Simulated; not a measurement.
# AlGaN2: symmetry broken, then relaxed, part 3 of 4

The task, for AlGaN2: disturb the structure and relax it again.

DFT LDA, scalar-relativistic, plane waves, PAW.

**6. The reference: the undisturbed cell on the scan's mesh**

The input, input.yaml:

```yaml
crystal:
  lattice:
    - [3.1194020531, 0.0, 0.0]
    - [-1.5597010265, 2.7014814226, 0.0]
    - [0.0, 0.0, 5.0520926778]
  atoms:
    - { symbol: Al, position: [0.0, 0.0, 0.9995151814] }
    - { symbol: Ga, position: [0.6666666667, 0.3333333333, 0.4972036941] }
    - { symbol: "N", position: [0.6666666667, 0.3333333333, 0.1128429981] }
    - { symbol: "N", position: [0.0, 0.0, 0.6268381364] }
basis:
  ecutwfc: 420
kpoints:
  mp_grid: { grid: [12, 12, 4] }
hamiltonian:
  xc: lda
scf:
  occupations: { method: gaussian, width: 0.05 }
output:
  forces: true
  stress: true
  eigenvalues: true
  write_density: true
  write_potential: true
  elf: true
  volumetric_format: npy
```

Started as:

```console
$ dft run input.yaml --threads 1 --pin off --max-ram 2560MiB --backend cpu --events-out ev --progress --plain --runs-dir out
```

Log:

```text
Warning: RAYON_NUM_THREADS=1 ignored (pool sized by the plan → 1); use --threads N
Engine: dft, x86_64-unknown-linux-gnu
Pseudopotentials: kind: paw
Pseudopotential: Al, paw, valence charge 3, recommended cutoff 420 eV (normal), Al.paw
Pseudopotential: Ga, paw, valence charge 13, recommended cutoff 420 eV (normal), Ga.paw
Pseudopotential: N, paw, valence charge 5, recommended cutoff 420 eV (normal), N.paw
Functional definition: SPW92
  exchange = slater_x
  correlation = pw_c
Crystal: 4 atoms, lattice volume = 42.574 Å³
Basis set: ecut = 420 eV, 833 PW (Γ)
Bands: 17, of which v1, the nominal top of the filled ones, is band 13 counted from 1 (12 counted from 0)
Symmetry: 6 space group operations
Space group: P3m1 (ITA 156), of the structure as read, at distance tolerance 3.5e-5 Å
k-points: 69 of 576 (time reversal used)
Non-local potential: Al, projectors of the file, l = 0: 2, l = 1: 2, l = 2: 1
Non-local potential: Ga, projectors of the file, l = 0: 2, l = 1: 2, l = 2: 3, l = 3: 1
Non-local potential: N, projectors of the file, l = 0: 2, l = 1: 2, l = 2: 1
PAW form: soft (Blöchl's): semilocal exchange-correlation on the pseudo side does not see the compensation charge
PAW frozen core: Al, regenerated for the run's functional, and the local potential with it (the file was generated under x = pbe(κ = 0.804, μ = 0.2195149727645171), c = pbe(β = 0.06672455060314922))
PAW frozen core: Ga, regenerated for the run's functional, and the local potential with it (the file was generated under x = pbe(κ = 0.804, μ = 0.2195149727645171), c = pbe(β = 0.06672455060314922))
PAW frozen core: N, regenerated for the run's functional, and the local potential with it (the file was generated under x = pbe(κ = 0.804, μ = 0.2195149727645171), c = pbe(β = 0.06672455060314922))
PAW one-centre angular grid: Al, 110 points (default); XC on 64 Gauss nodes
PAW one-centre angular grid: Ga, 590 points (default); XC on 64 Gauss nodes
PAW one-centre angular grid: N, 110 points (default); XC on 64 Gauss nodes
Initial density: superposition of atomic densities (neutral atoms: chi_scale 0, normalization atom), corrected by the library's trained network
Initial wavefunctions: pseudopotential atomic-orbital guess
Functional: x = slater, c = lda
SCF iter   1: F=—  HF=-4971.940918 eV  |F-HF|=—  |Δ(HF+E_count)|=         —  Δρ=1.18e-2  dr2=6.18e-2  ethr=1.77e-3  ⟨swp⟩=5.1  Hψ=5841  notcnv=0
preconditioner: auto → none  [insulator: Δε(μ)=3.016 eV  Ē_g=15.707 eV  σ=0.050 eV  W_gap=1.00  n_scr=10 (ndim 8)  ℏωp=29.0 eV  f_vac=0.000  D(μ)=0.00/eV (n_scr^D=0)  ε∞_Penn≈4.4]
SCF iter   2: F=—  HF=-4971.923056 eV  |F-HF|=—  |Δ(HF+E_count)|=   1.79e-2  Δρ=3.10e-3  dr2=3.15e-3  ethr=2.38e-4  ⟨swp⟩=2.6  Hψ=2253  notcnv=0
SCF iter   3: F=—  HF=-4971.921953 eV  |F-HF|=—  |Δ(HF+E_count)|=   1.10e-3  Δρ=1.11e-3  dr2=2.09e-4  ethr=1.21e-5  ⟨swp⟩=2.3  Hψ=1647  notcnv=0
SCF iter   4: F=—  HF=-4971.921892 eV  |F-HF|=—  |Δ(HF+E_count)|=   6.10e-5  Δρ=1.99e-4  dr2=1.32e-5  ethr=8.06e-7  ⟨swp⟩=2.3  Hψ=2105  notcnv=0
SCF iter   5: F=—  HF=-4971.921879 eV  |F-HF|=—  |Δ(HF+E_count)|=   1.31e-5  Δρ=5.62e-5  dr2=7.05e-7  ethr=5.06e-8  ⟨swp⟩=2.0  Hψ=2065  notcnv=0
SCF iter   6: F=-4971.921879 eV  HF=-4971.921879 eV  |F-HF|=7.99e-8  |Δ(HF+E_count)|=   5.49e-8  Δρ=1.00e-5  dr2=8.61e-8  ethr=3.85e-10  ⟨swp⟩=9.0  Hψ=8751  notcnv=0
SCF 1 converged in 6 iterations: F = -4971.921879 eV  dr2 = 8.61e-8
SCF converged after 6 iterations
Free energy (F): -4971.921879 eV
Harris-Foulkes:  -4971.921879 eV  (|F-HF|=7.99e-8)
Internal energy: -4971.921879 eV  (E = F + TS)
E sigma→0 (E₀):  -4971.921879 eV
Fermi energy:    10.092181 eV
--- Per-component energies (eV) ---
  E_band       = 0.833773
  E_kinetic    = 407.663896
  E_local      = -2546.709681  (includes V_loc(G=0)·N_el)
  E_nonlocal   = 535.411668
  E_hartree    = 1156.376588
  E_xc         = -229.058198
  E_vxc        = -242.598172  (∫ρ·V_xc dr)
  E_paw        = -2597.185279  (= ΣΔE_a)
  E_vpaw       = -465.682652  (= ΣTr[D̂ρ^β])
  E_aug_tail   = 0.000069  (compensation charges beyond the density's cutoff)
  E_ewald      = -1700.365225
  E_core_change = 1.944285  (= ΣΔE_core)
  E_smearing   = -0.000000  (= −TS)
  E_closure    = -0.000000  (closes the sum)
  Σ components = -4971.921879   (vs F -4971.921879, Δ=0.00e0)
--- Forces (eV/Å), atoms counted from 1 ---
  atom   1  Al    -0.00000000     0.00000000    -0.00004616
  atom   2  Ga     0.00000000     0.00000000    -0.00054032
  atom   3  N      0.00000000     0.00000000     0.00128111
  atom   4  N      0.00000000    -0.00000000    -0.00085412
  max |Σ_I F_I| component: 1.59e-4 eV/Å
--- Stress (GPa, compression-positive) ---
       -0.023803      -0.000000      -0.000000
       -0.000000      -0.023803       0.000000
       -0.000000       0.000000       0.037275
  P = ⅓ Tr σ = -0.0034 GPa (-0.034 kbar)
--- Band table (eV; the first three rows and the last of 69) ---
  k-point 0: bands = ["-7.1761", "-5.8784", "-4.7563", "-4.7563", "-4.4627", "-4.4627", "-3.5452", "1.7552", "7.4119", "7.4119", "8.4364", "8.5483", "8.5483", "11.6355", "14.1875", "18.3147", "19.0866"]
  k-point 1: bands = ["-6.9817", "-5.9577", "-4.7564", "-4.7564", "-4.4634", "-4.4634", "-3.9865", "2.7042", "7.1691", "7.5021", "7.5021", "8.4517", "8.4517", "12.6256", "14.3216", "17.9543", "19.0518"]
  k-point 2: bands = ["-6.6751", "-6.1427", "-4.7565", "-4.7565", "-4.4641", "-4.4641", "-4.3777", "4.2842", "5.4369", "7.6160", "7.6160", "8.3310", "8.3310", "13.5933", "14.3587", "17.5767", "18.1565"]
  k-point 68: bands = ["-6.0551", "-5.1654", "-4.6524", "-4.5495", "-4.4904", "-3.6824", "-2.6011", "2.2610", "3.4709", "4.1734", "4.4813", "7.2265", "7.4024", "15.2072", "15.4293", "15.8490", "16.1913"]
```

Wall time 13 s (1 thread of Intel Xeon at 2.50GHz (Skylake/Cascade Lake), shared host); peak memory 0.37 GiB.

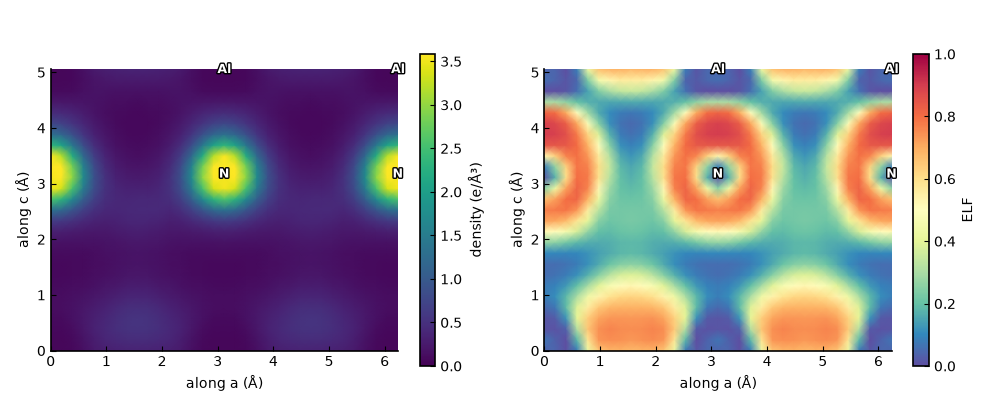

Density (left) and ELF (right) in a lattice plane of the grid's cell (edges 3.12 and 5.05 Å, at 0.000 of the third edge), which holds Al and N. Only atoms in the plane are labelled. Both are smooth fields of the valence electrons: close to the nuclei they are not physical.

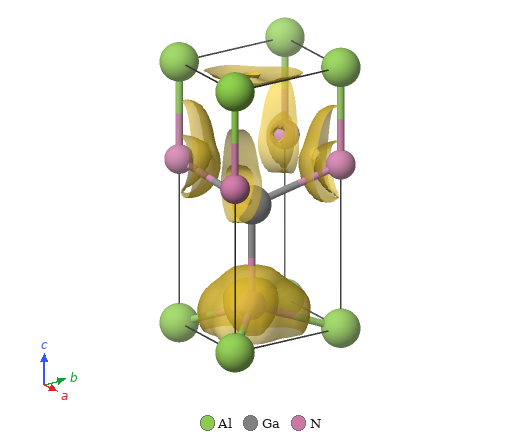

Surface of ELF = 0.77, drawn in one cell.

Maxima of ELF outside the ion cores: 0.90 on the N–Al line, 0.7 Å from N; 0.83 in the shell around N, 0.7 Å from N.

Reference values: F = -4971.9219 eV; pressure 0.00 GPa; largest force 0.001 eV/Å; gap on the mesh 3.09 eV.

**7. The disturbance**

All atoms moved at random, sigma 0.02 Å a component. Displacements in the unstrained cell, with the mean shift removed:

```csv
atom,ux (Å),uy (Å),uz (Å)
Al1,0.015,-0.003,-0.002
Ga2,-0.006,-0.006,-0.007
N3,0.009,0.004,-0.018
N4,-0.018,0.005,0.027
```

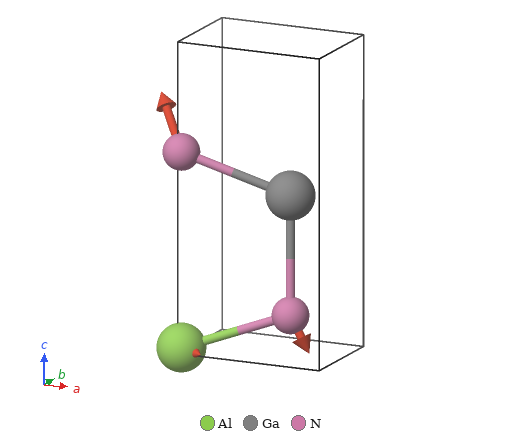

The displacements as arrows, enlarged. Each atom of the cell is drawn once.

**8. The disturbed cell, one point**

The input, input.yaml:

```yaml
crystal:
  lattice:
    - [3.1194020531, 0.0, 0.0]
    - [-1.5597010265, 2.7014814226, 0.0]
    - [0.0, 0.0, 5.0520926778]
  atoms:
    - { symbol: Al, position: [0.0043556015, -0.0009886822, 0.9991120941] }
    - { symbol: Ga, position: [0.6635962856, 0.3311593449, 0.4958069098] }
    - { symbol: "N", position: [0.6701796566, 0.3347841224, 0.1092572369] }
    - { symbol: "N", position: [-0.0047982104, 0.0017118816, 0.6322237692] }
basis:
  ecutwfc: 420
kpoints:
  mp_grid: { grid: [12, 12, 4] }
hamiltonian:
  xc: lda
scf:
  occupations: { method: gaussian, width: 0.05 }
output:
  forces: true
  stress: true
  eigenvalues: true
```

Started as:

```console
$ dft run input.yaml --threads 1 --pin off --max-ram 2560MiB --backend cpu --events-out ev --progress --plain --runs-dir out
```

Log (excerpt; [...] marks lines left out):

```text
Warning: RAYON_NUM_THREADS=1 ignored (pool sized by the plan → 1); use --threads N
[...]
[... 5 set-up lines as earlier in the session ...]
[...]
Crystal: 4 atoms, lattice volume = 42.574 Å³
[...]
  atom   4  N      0.19619121    -0.13391469    -0.75846914
[...]
--- Stress (GPa, compression-positive) ---
       -0.392778      -0.299863       0.398475
       -0.299863      -0.605802      -0.375595
        0.398475      -0.375596       1.046600
  P = ⅓ Tr σ = 0.0160 GPa (0.160 kbar)
--- Band table (eV; the first three rows and the last of 292) ---
  k-point 0: bands = ["-7.1604", "-5.8538", "-4.7786", "-4.7716", "-4.4987", "-4.4969", "-3.6003", "1.7222", "7.3702", "7.3813", "8.3648", "8.5511", "8.5776", "11.6003", "14.2108", "18.2018", "19.0450"]
[...]
```

It took 36 s on 1 thread of Intel Xeon at 2.50GHz (Skylake/Cascade Lake), shared host; peak memory 0.51 GiB.

(Continued in part 4 of 4.)
